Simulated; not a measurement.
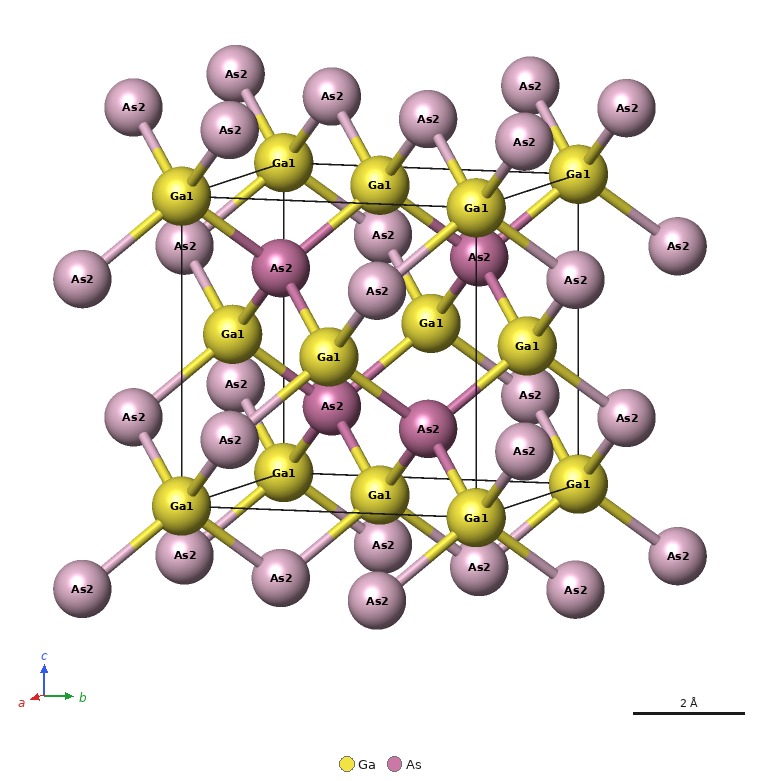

*The structure as given in the input (ball-and-stick view of the cell 4 times as large as that of the calculation, set on its symmetry axes, seen slightly off an axis; neighbours outside the cell are drawn fainter; atoms are numbered from 1 in the order of the input).*

Near neighbours in the crystal (not all of them lie inside the picture): Ga has 4 As at 2.45 Å; As has 4 Ga at 2.45 Å.

## Geometry relaxation, with input and output: GaAs

- system: GaAs (F-43m, 2 atoms in the cell)
- method: DFT PBEsol, scalar-relativistic, plane waves, PAW, no spin polarisation

The structure derives from an entry of the Crystallography Open Database. It belongs to a series of runs on one base structure; here: relaxed at 6 GPa. Figures and captions count atoms from 1; the log counts them from 0 in places.

**Input**
```yaml
crystal:
  lattice:
    - [0.0, 2.8295586679, 2.8295586679]
    - [2.8295586679, 0.0, 2.8295586679]
    - [2.8295586679, 2.8295586679, 0.0]
  atoms:
    - { symbol: Ga, position: [0.0, 0.0, 0.0] }
    - { symbol: As, position: [0.75, 0.75, 0.75] }
basis:
  ecutwfc: 420
kpoints:
  mp_grid: { grid: [12, 12, 12] }
hamiltonian:
  xc: pbesol
scf:
  occupations: { method: fixed }
output:
  forces: true
  stress: true
  eigenvalues: true
relax:
  adjacent_minimum: "off"
  f_tol: 0.001
  max_steps: 60
  cell: { stress_tol: 0.02, p_target: 6.0 }
```

Machine: 1 thread of Arm Neoverse V2, 112 GiB of memory available, shared host.

Launch command:
```bash
dft run input.yaml --threads 1 --pin off --max-ram 3072MiB --backend cpu --events-out ev --progress --plain --runs-dir out
```

**The program's output**
```
Engine: dft, aarch64-unknown-linux-gnu
Pseudopotentials: kind: paw
Pseudopotential: Ga, paw, valence charge 13, recommended cutoff 420 eV (normal), Ga.paw
Pseudopotential: As, paw, valence charge 15, recommended cutoff 420 eV (normal), As.paw
Functional definition: PBEsol
  exchange = pbesol_x
  correlation = pbesol_c
Crystal: 2 atoms, lattice volume = 45.309 Å³
Basis set: ecut = 420 eV, 893 PW (Γ), exchange–correlation on 54×54×54 points (8 copies of the dense FFT grid, shifted against one another)
Bands: 18, of which v1, the nominal top of the filled ones, is band 14 counted from 1 (13 counted from 0)
Symmetry: 24 space group operations
Space group: F-43m (ITA 216), of the structure as read, at distance tolerance 3.6e-5 Å
k-points: 72 of 1728 (time reversal used)
Non-local potential: Ga, projectors of the file, l = 0: 2, l = 1: 2, l = 2: 3, l = 3: 1
Non-local potential: As, projectors of the file, l = 0: 2, l = 1: 2, l = 2: 3, l = 3: 1
PAW form: soft (Blöchl's): semilocal exchange-correlation on the pseudo side does not see the compensation charge
PAW frozen core: Ga, regenerated for the run's functional, and the local potential with it (the file was generated under x = pbe(κ = 0.804, μ = 0.2195149727645171), c = pbe(β = 0.06672455060314922))
PAW frozen core: As, regenerated for the run's functional, and the local potential with it (the file was generated under x = pbe(κ = 0.804, μ = 0.2195149727645171), c = pbe(β = 0.06672455060314922))
PAW one-centre angular grid: Ga, 590 points (default); XC on 64 Gauss nodes
PAW one-centre angular grid: As, 590 points (default); XC on 64 Gauss nodes
Initial density: superposition of atomic densities (neutral atoms: chi_scale 0, normalization atom), corrected by the library's trained network
Initial wavefunctions: pseudopotential atomic-orbital guess
Functional: x = pbesol(κ = 0.804, μ = 0.12345679012345678), c = pbesol(β = 0.046)
SCF iter   1: F=—  HF=-8556.863217 eV  |F-HF|=—  |Δ(HF+E_count)|=         —  Δρ=3.38e-3  dr2=8.35e-3  ethr=1.77e-3  ⟨swp⟩=4.7  Hψ=5384  notcnv=0  defer=117
preconditioner: auto → none  [insulator: Δε(μ)=0.408 eV  Ē_g=15.386 eV  n_scr=14 (ndim 8)  ℏωp=23.4 eV  f_vac=0.091  ε∞_Penn≈3.3]
SCF iter   2: F=—  HF=-8556.859899 eV  |F-HF|=—  |Δ(HF+E_count)|=   3.32e-3  Δρ=1.23e-3  dr2=6.49e-4  ethr=2.98e-5  ⟨swp⟩=2.3  Hψ=2472  notcnv=0  defer=136
SCF iter   3: F=—  HF=-8556.859909 eV  |F-HF|=—  |Δ(HF+E_count)|=   1.05e-5  Δρ=4.60e-4  dr2=9.91e-5  ethr=2.32e-6  ⟨swp⟩=2.0  Hψ=2095  notcnv=0  defer=137
SCF iter   4: F=—  HF=-8556.859908 eV  |F-HF|=—  |Δ(HF+E_count)|=   1.37e-6  Δρ=2.18e-4  dr2=1.29e-5  ethr=3.54e-7  ⟨swp⟩=2.0  Hψ=2059  notcnv=0  defer=137
SCF iter   5: F=—  HF=-8556.859913 eV  |F-HF|=—  |Δ(HF+E_count)|=   5.17e-6  Δρ=4.09e-5  dr2=4.25e-7  ethr=4.62e-8  ⟨swp⟩=2.0  Hψ=1944  notcnv=0  defer=137
SCF iter   6: F=-8556.859913 eV  HF=-8556.859914 eV  |F-HF|=5.11e-9  |Δ(HF+E_count)|=   4.00e-7  Δρ=4.24e-6  dr2=6.00e-9  ethr=3.57e-10  ⟨swp⟩=6.3  Hψ=6306  notcnv=0
SCF 1 converged in 6 iterations: F = -8556.859913 eV  dr2 = 6.00e-9
  greatest PAW one-centre occupation: 0.999 electrons in one spin orbital (limit 2), on the As atom at site 1 (counted from 0), in its partial waves of l = 2
relax step   1: F+E_penalty+E_count = -8556.85991350 eV  Δ(F+E_penalty+E_count) = +0.000e0 eV  max|allowed force component| = 1.029e-16 eV/Å  Δτ_max = 0.0000 Å  P = +0.007 GPa  Ω = 45.309 Å³  (6 SCF iters, dr2 threshold 1.00e-7 eV, accepted)
Crystal: 2 atoms, lattice volume = 42.168 Å³
Basis set: ecut = 420 eV, 869 PW (Γ), exchange–correlation on 54×54×54 points (8 copies of the dense FFT grid, shifted against one another)
Initial density: handed on by an earlier stage of this run
Initial wavefunctions: those handed on with the density
iter 1 solved again at ethr=1.53e-5 eV; its pass at ethr=3.10e-3 eV (dr2=4.28e-3 eV) is discarded
SCF iter   1: F=—  HF=-8556.806980 eV  |F-HF|=—  |Δ(HF+E_count)|=         —  Δρ=2.92e-3  dr2=4.31e-3  ethr=1.53e-5  ⟨swp⟩=2.0  Hψ=6878  notcnv=0  defer=134
preconditioner: auto → none  [insulator: Δε(μ)=0.967 eV  Ē_g=15.775 eV  n_scr=14 (ndim 8)  ℏωp=24.3 eV  f_vac=0.039  ε∞_Penn≈3.4]
SCF iter   2: F=—  HF=-8556.806452 eV  |F-HF|=—  |Δ(HF+E_count)|=   5.28e-4  Δρ=1.33e-3  dr2=7.06e-4  ethr=1.53e-5  ⟨swp⟩=2.3  Hψ=1621  notcnv=0  defer=136
SCF iter   3: F=—  HF=-8556.806513 eV  |F-HF|=—  |Δ(HF+E_count)|=   6.12e-5  Δρ=2.41e-4  dr2=3.66e-5  ethr=2.52e-6  ⟨swp⟩=2.5  Hψ=2041  notcnv=0  defer=136
SCF iter   4: F=—  HF=-8556.806499 eV  |F-HF|=—  |Δ(HF+E_count)|=   1.40e-5  Δρ=8.11e-5  dr2=1.49e-6  ethr=1.31e-7  ⟨swp⟩=2.0  Hψ=2304  notcnv=0  defer=7
SCF iter   5: F=—  HF=-8556.806500 eV  |F-HF|=—  |Δ(HF+E_count)|=   1.03e-6  Δρ=3.23e-5  dr2=2.92e-7  ethr=7.14e-10  ⟨swp⟩=6.9  Hψ=6574  notcnv=0
SCF iter   6: F=-8556.806500 eV  HF=-8556.806500 eV  |F-HF|=3.87e-9  |Δ(HF+E_count)|=   1.04e-7  Δρ=5.58e-6  dr2=8.94e-9  ethr=7.14e-10  ⟨swp⟩=5.0  Hψ=5455  notcnv=0
SCF 2 converged in 6 iterations: F = -8556.806500 eV  dr2 = 8.94e-9
relax step   2: F+E_penalty+E_count = -8556.80649987 eV  Δ(F+E_penalty+E_count) = +5.341e-2 eV  max|allowed force component| = 9.310e-17 eV/Å  Δτ_max = 0.0000 Å  P = +5.886 GPa  Ω = 42.168 Å³  energy of the carried Pulay correction = +6.074e-4 eV  (6 SCF iters, dr2 threshold 2.00e-7 eV, accepted)
Crystal: 2 atoms, lattice volume = 42.112 Å³
iter 1 solved again at ethr=5.94e-9 eV; its pass at ethr=3.10e-3 eV (dr2=1.66e-6 eV) is discarded
SCF iter   1: F=—  HF=-8556.804418 eV  |F-HF|=—  |Δ(HF+E_count)|=         —  Δρ=5.50e-5  dr2=1.65e-6  ethr=5.94e-9  ⟨swp⟩=2.0  Hψ=6446  notcnv=0  defer=1
preconditioner: auto → none  [insulator: Δε(μ)=0.976 eV  Ē_g=15.768 eV  n_scr=14 (ndim 8)  ℏωp=24.3 eV  f_vac=0.054  ε∞_Penn≈3.4]
SCF iter   2: F=—  HF=-8556.804416 eV  |F-HF|=—  |Δ(HF+E_count)|=   1.44e-6  Δρ=2.57e-5  dr2=2.79e-7  ethr=5.89e-9  ⟨swp⟩=2.0  Hψ=1443  notcnv=0  defer=1
SCF iter   3: F=-8556.804417 eV  HF=-8556.804417 eV  |F-HF|=1.60e-8  |Δ(HF+E_count)|=   5.84e-8  Δρ=4.88e-6  dr2=1.51e-8  ethr=1.15e-10  ⟨swp⟩=4.9  Hψ=6986  notcnv=0
SCF 3 converged in 3 iterations: F = -8556.804417 eV  dr2 = 1.51e-8
relax step   3: F+E_penalty+E_count = -8556.80441653 eV  Δ(F+E_penalty+E_count) = +2.083e-3 eV  max|allowed force component| = 3.665e-17 eV/Å  Δτ_max = 0.0000 Å  P = +6.014 GPa  Ω = 42.112 Å³  energy of the carried Pulay correction = +6.187e-4 eV  (3 SCF iters, dr2 threshold 3.23e-8 eV, accepted)
Initial wavefunctions: pseudopotential atomic-orbital guess (no wavefunctions were taken with the density)
iter 1 solved again at ethr=2.75e-7 eV; its pass at ethr=3.10e-3 eV (dr2=7.70e-5 eV) is discarded
SCF iter   1: F=—  HF=-8556.803817 eV  |F-HF|=—  |Δ(HF+E_count)|=         —  Δρ=6.70e-5  dr2=6.36e-7  ethr=2.75e-7  ⟨swp⟩=2.0  Hψ=8524  notcnv=0  defer=132
preconditioner: auto → none  [insulator: Δε(μ)=0.976 eV  Ē_g=15.768 eV  n_scr=14 (ndim 8)  ℏωp=24.3 eV  f_vac=0.050  ε∞_Penn≈3.4]
SCF iter   2: F=—  HF=-8556.803814 eV  |F-HF|=—  |Δ(HF+E_count)|=   3.46e-6  Δρ=5.83e-5  dr2=6.12e-7  ethr=2.27e-9  ⟨swp⟩=2.0  Hψ=2290  notcnv=0  defer=15
SCF iter   3: F=—  HF=-8556.803814 eV  |F-HF|=—  |Δ(HF+E_count)|=   8.49e-8  Δρ=8.82e-6  dr2=2.29e-8  ethr=2.19e-9  ⟨swp⟩=2.0  Hψ=1849  notcnv=0  defer=15
SCF iter   4: F=—  HF=-8556.803814 eV  |F-HF|=—  |Δ(HF+E_count)|=   4.23e-8  Δρ=3.75e-6  dr2=3.98e-9  ethr=8.17e-11  ⟨swp⟩=3.0  Hψ=2556  notcnv=0  defer=15
SCF iter   5: F=—  HF=-8556.803814 eV  |F-HF|=—  |Δ(HF+E_count)|=   1.31e-9  Δρ=9.71e-7  dr2=2.16e-10  ethr=1.42e-11  ⟨swp⟩=2.0  Hψ=2304  notcnv=0  defer=15
SCF iter   6: F=-8556.803814 eV  HF=-8556.803814 eV  |F-HF|=1.82e-12  |Δ(HF+E_count)|=  4.91e-11  Δρ=1.08e-7  dr2=1.85e-12  ethr=1.00e-12  ⟨swp⟩=6.2  Hψ=7779  notcnv=0
SCF 4 converged in 6 iterations: F = -8556.803814 eV  dr2 = 1.85e-12
relax step   4: F+E_penalty+E_count = -8556.80381374 eV  Δ(F+E_penalty+E_count) = +6.028e-4 eV  max|allowed force component| = 3.643e-17 eV/Å  Δτ_max = 0.0000 Å  P = +6.013 GPa  Ω = 42.112 Å³  stress off target by 1.28e-2 GPa  SCF on the basis re-selected at this cell (its energy is not comparable with the rows above)  (6 SCF iters)
```

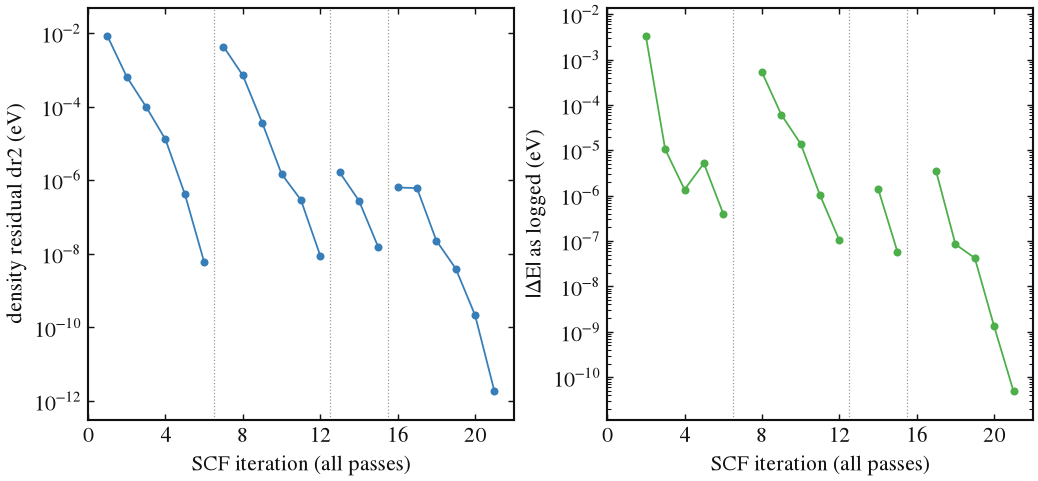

*Convergence of the self-consistent field: density residual dr2 and size of the energy change against the SCF iteration. The dotted lines part the SCF passes of the relaxation: geometry steps, rejected trials and re-solves on a re-selected basis.*

The passes take 6, 6, 3 and 6 iterations.

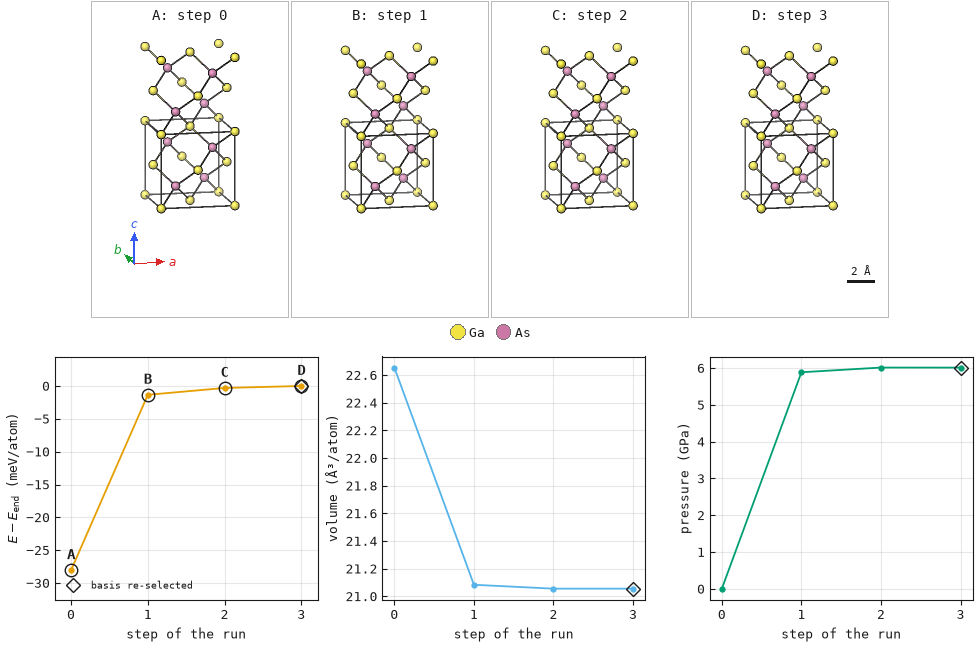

*Frames of the relaxation (ball-and-stick view of the cell 4 times as large as that of the calculation, set on its symmetry axes, repeated 1 × 1 × 2, seen slightly off an axis) above the curves, on which the letters mark them (the first geometry is step 0 here and step 1 in the log).*

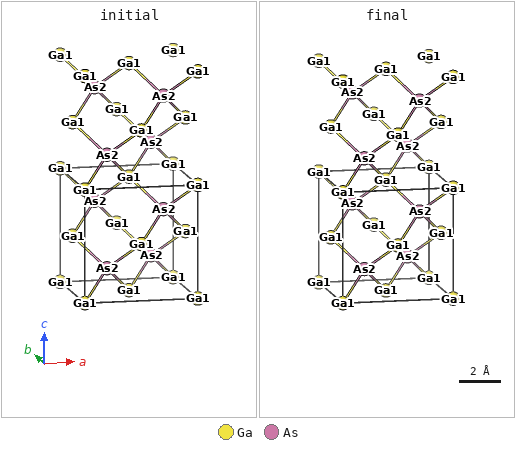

*Before (left) and after (right) the relaxation, at one scale (ball-and-stick view of the cell 4 times as large as that of the calculation, set on its symmetry axes, repeated 1 × 1 × 2, seen slightly off an axis).*

After 2 geometry steps the energy has risen by 27.7 meV per atom. With the target pressure of 6 GPa, the enthalpy E + pV changes by −32.1 meV per atom. All forces vanish by symmetry, so only the cell relaxes. The pressure goes from 0.01 to 6.01 GPa. No atom moves by more than 0.005 Å relative to the cell. The drawn cell changes as follows: a = b = c 5.659 → 5.523 Å (−2.4 %); the volume changes by −7.1 %. Among the contacts that change: Ga1–As2 2.450 → 2.391 Å. The space group stays F-43m (No. 216). A last SCF at the same geometry on a re-selected plane-wave basis shifts the energy by +0.3 meV per atom. (Atoms are counted from 1 in the order of the input.)

```
basis re-selected at this cell: Δ(F+E_penalty+E_count) = +6.028e-4 eV, ΔP = -0.001 GPa vs the last step (what re-selecting the basis moved, of the pressure what is left beyond the Pulay correction that the steps carried, after the strain that the cell walked since its last selection, with what the two solves' SCF thresholds leave and, on support functions, any second-order correction that the steps lacked; it is no measure of the basis error at this ecutwfc). This SCF's stress stands 1.28e-2 GPa from its target on what of the cell is left free (relax.cell.stress_tol is 2.00e-2 GPa) and its largest allowed force component is 3.64e-17 eV/Å (relax.f_tol is 1.00e-3 eV/Å): within both
SCF converged after 6 iterations
Free energy (F): -8556.803814 eV
Harris-Foulkes:  -8556.803814 eV  (|F-HF|=1.82e-12)
Internal energy: -8556.803814 eV  (E = F + TS)
E sigma→0 (E₀):  -8556.803814 eV
Fermi energy:    9.041344 eV
--- Per-component energies (eV) ---
  E_band       = -292.733244
  E_kinetic    = 221.492673
  E_local      = -3815.422441  (includes V_loc(G=0)·N_el)
  E_nonlocal   = -242.410535
  E_hartree    = 1931.142176
  E_xc         = -148.410315
  E_vxc        = -138.956456  (∫ρ·V_xc dr)
  E_paw        = -3742.296900  (= ΣΔE_a)
  E_vpaw       = -179.720670  (= ΣTr[D̂ρ^β])
  E_aug_tail   = -0.000143  (compensation charges beyond the density's cutoff)
  E_ewald      = -2762.727734
  E_core_change = 1.829407  (= ΣΔE_core)
  E_smearing   = -0.000000  (= −TS)
  E_closure    = 0.000000  (closes the sum)
  Σ components = -8556.803814   (vs F -8556.803814, Δ=0.00e0)
--- Forces (eV/Å), atoms counted from 1 ---
  atom   1  Ga    -0.00000000     0.00000000     0.00000000
  atom   2  As     0.00000000    -0.00000000    -0.00000000
  max |Σ_I F_I| component: 6.30e-17 eV/Å
--- Stress (GPa, compression-positive) ---
        6.012813       0.000000       0.000000
        0.000000       6.012813       0.000000
        0.000000       0.000000       6.012813
  P = ⅓ Tr σ = 6.0128 GPa (60.128 kbar)
--- Band table (eV; the first three rows and the last of 72) ---
  k-point 0: bands = ["-26.2208", "-26.2208", "-26.2208", "-26.2079", "-26.2079", "-5.8835", "-5.8835", "-5.8835", "-5.7850", "-5.7850", "-4.2419", "9.0413", "9.0413", "9.0413", "10.0175", "12.7555", "12.7555", "12.7555"]
  k-point 1: bands = ["-26.2208", "-26.2207", "-26.2207", "-26.2079", "-26.2079", "-5.8930", "-5.8814", "-5.8814", "-5.7852", "-5.7852", "-4.1501", "7.8732", "8.9130", "8.9130", "10.7431", "12.9423", "12.9423", "12.9525"]
  k-point 2: bands = ["-26.2207", "-26.2205", "-26.2205", "-26.2078", "-26.2078", "-5.9168", "-5.8758", "-5.8758", "-5.7853", "-5.7853", "-3.8837", "6.2679", "8.6152", "8.6152", "10.9077", "13.3520", "13.3520", "13.8972"]
  k-point 71: bands = ["-26.2204", "-26.2199", "-26.2183", "-26.2081", "-26.2070", "-6.0137", "-5.8429", "-5.8281", "-5.7989", "-5.7811", "-1.3294", "2.0827", "5.1272", "5.3195", "13.7066", "13.9631", "14.6120", "15.0207"]
--- Relaxed structure (3 steps of the walk, 3 accepted, 1 SCFs on fresh bases) ---
  F+E_penalty+E_count = -8556.80381374 eV   max|allowed force component| = 3.643e-17 eV/Å   (the final SCF, on the basis selected at the relaxed cell)
  cell:  # Å, volume = 42.1116 Å³
    - [3.668667863684825e-33, 2.761364628360953, 2.761364628360953]
    - [2.761364628360953, 3.694144723849303e-34, 2.761364628360953]
    - [2.761364628360953, 2.761364628360953, 1.5923037602798717e-33]
  atoms:
    - { symbol: Ga, position: [1.3045729599527282e-33, -9.415613537050125e-34, -1.3045729599527282e-33] }
    - { symbol: As, position: [0.7499999999999999, 0.7499999999999999, 0.7499999999999999] }
```

**Trajectory as extended XYZ (Å, eV, eV/Å), 4 frames, from step=1 to step=4**
```
2
Lattice="0.0000 2.8296 2.8296 2.8296 0.0000 2.8296 2.8296 2.8296 0.0000" Properties=species:S:1:pos:R:3:forces:R:3 step=1 energy=-8556.85991 pressure_GPa=0.01
Ga    0.0000    0.0000    0.0000    0.0000   0.0000   0.0000
As    4.2443    4.2443    4.2443    0.0000   0.0000   0.0000
2
Lattice="0.0000 2.7626 2.7626 2.7626 0.0000 2.7626 2.7626 2.7626 0.0000" Properties=species:S:1:pos:R:3:forces:R:3 step=2 energy=-8556.80650 pressure_GPa=5.89
Ga    0.0000    0.0000    0.0000    0.0000   0.0000   0.0000
As    4.1439    4.1439    4.1439    0.0000   0.0000   0.0000
2
Lattice="0.0000 2.7614 2.7614 2.7614 0.0000 2.7614 2.7614 2.7614 0.0000" Properties=species:S:1:pos:R:3:forces:R:3 step=3 energy=-8556.80442 pressure_GPa=6.01
Ga    0.0000    0.0000    0.0000    0.0000   0.0000   0.0000
As    4.1420    4.1420    4.1420    0.0000   0.0000   0.0000
2
Lattice="0.0000 2.7614 2.7614 2.7614 0.0000 2.7614 2.7614 2.7614 0.0000" Properties=species:S:1:pos:R:3:forces:R:3 step=4 energy=-8556.80381 pressure_GPa=6.01
Ga    0.0000    0.0000    0.0000    0.0000   0.0000   0.0000
As    4.1420    4.1420    4.1420    0.0000   0.0000   0.0000
```

**Results in brief**

| quantity | value |
| --- | --- |
| outcome | converged |
| space group (tolerance 0.01 Å) | F-43m (216) |
| electrons treated | 28 |
| free energy | −8556.8038 eV |
| Fermi energy | 9.041 eV |
| gap on the k-point mesh | 0.98 eV |
| pressure | 6.01 GPa |
| final volume | 42.11 Å³ |
| largest force (length of the vector) at the end | under 0.001 eV/Å |
| final cell | a = 3.905 Å, b = 3.905 Å, c = 3.905 Å, α = 60.00°, β = 60.00°, γ = 60.00° |
| wall time | 23 s |
| peak memory | 0.37 GiB |

The cell was relaxed to the target pressure of the input; what is minimised is then the enthalpy E + pV.
